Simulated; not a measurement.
# NaHF₂: the ²³Na central transition at 9.4 and 18.8 T

NaHF₂ in the trigonal space group R3̄m. The field gradients at the nuclei come from a PBE calculation by the program. ²³Na has spin 3/2. Drawn is its central transition under fast spinning, to second order in the quadrupolar coupling, with 0.25 ppm of broadening; dotted lines mark the isotropic shift.

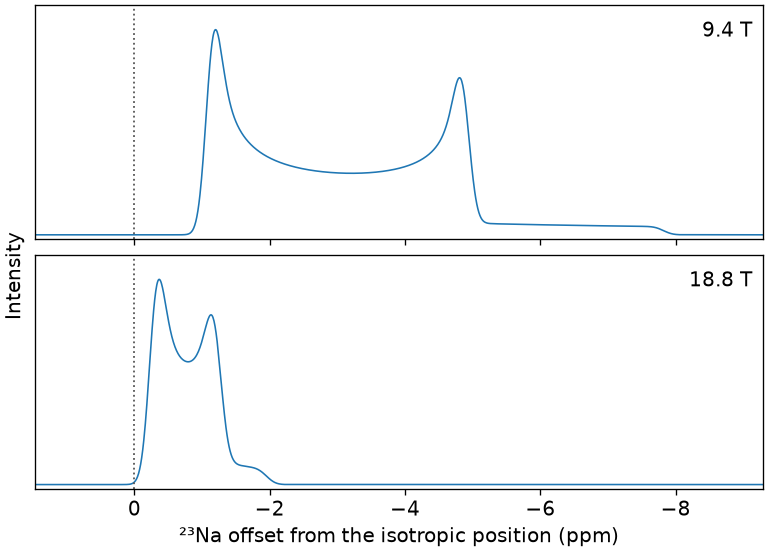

| site | neighbours | atoms in the computed cell | C_Q (MHz) | η |
| --- | --- | --- | --- | --- |
| Na | six F at 2.32 Å | 1 | 1.19 | 0.00 |

One site gives one such line: its steps and horns come from crystallites in all orientations, not from several sites. The second-order effect pulls the line to the right of its isotropic position, the centre of gravity of Na by 3.1 ppm at 9.4 T and by 0.8 ppm at 18.8 T. In ppm it falls with the square of the field, so the width shrinks by the same factor, 4.0.

Cost of the run (SCF and fields at the nuclei, PBE, NaHF2, 4 atoms, k-mesh 6×6×6, cutoff 420 eV): 1.1 s of wall time on 2 threads of Intel Xeon Platinum 8259CL at 2.50GHz (Skylake/Cascade Lake), shared host.
